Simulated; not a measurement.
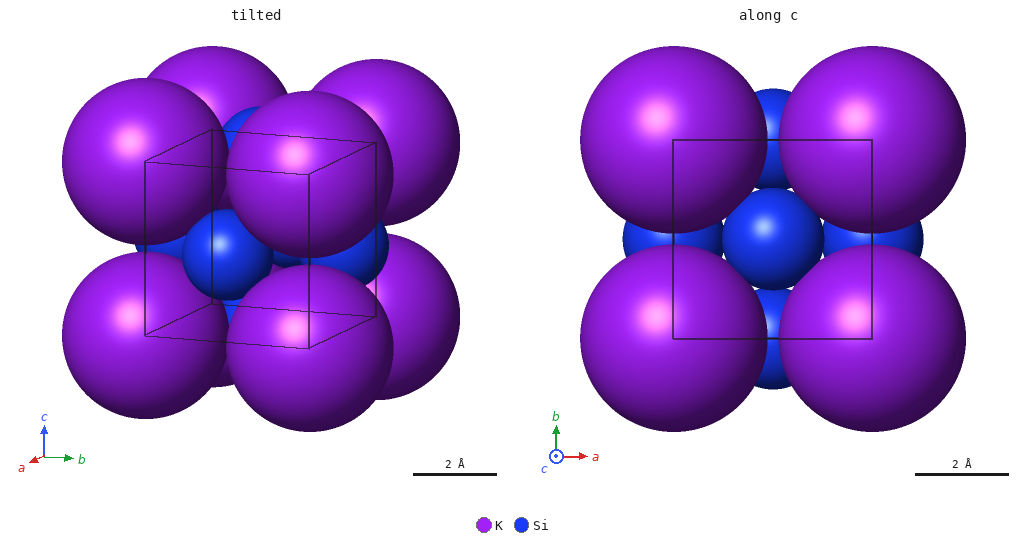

A space-filling rendering, viewed slightly off an axis and along the c axis. The conventional unit cell is outlined; an atom on or near a face, edge or corner is repeated at each equivalent position. Cell: a = 4.29 Å, b = 4.29 Å, c = 4.29 Å, α = 90.00°, β = 90.00°, γ = 90.00°.

It goes back to a structure type filled with these elements by a generator (whether the compound takes this form wasn't checked). Earlier steps of the study may have refined or changed the cell and positions. It went into a calculation with the program.

### Notes on the structure:

It has the composition KSi$_{3}$. Space group: Pm-3m (No. 221). Lattice: primitive cubic. This arrangement goes by the name Cu₃Au (L1₂) type. In the cell are 1 K, 3 Si, which makes 1 formula unit. The neighbours of K are twelve Si in a cuboctahedral arrangement at about 3.0 Å. Si is linked to four K in a square planar arrangement at about 3.0 Å.

Electronic-structure method: DFT PBE, scalar-relativistic, plane waves, PAW. Parameters: plane waves to 420 eV, a 12×12×12 k-point grid, Gaussian smearing of 0.1 eV, no spin polarisation.

### What is the band gap, if any?

A metal: bands cross the Fermi level.

### What net charge does each kind of atom have (Bader)?

K +0.56 e; Si -0.19 e.

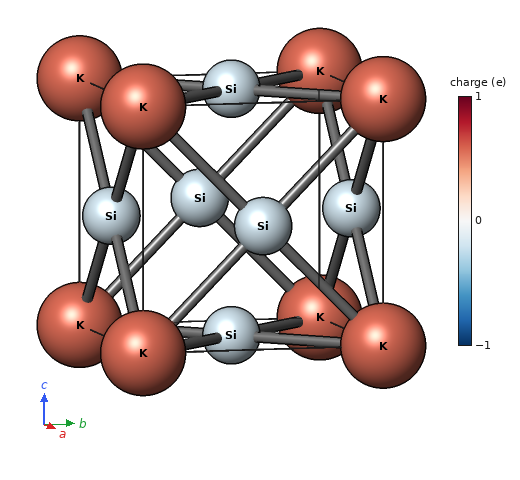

The atoms coloured by those charges. The run's cell of 4 atoms is drawn.

### Does the calculation find this structure at rest?

Yes. All forces vanish to within 0.01 eV/Å. The pressure is 0.0 GPa, close to zero.

Cost: the PBE single point behind this (4 atoms in its input) took 26 s of wall time on one thread of Arm Neoverse V2, with a peak memory of 0.45 GiB. The command was `dft run input.yaml --threads 1 --pin off --max-ram 2048MiB --backend cpu --events-out ev --progress --plain --runs-dir out`. The host was shared with other jobs. The program was a development build.
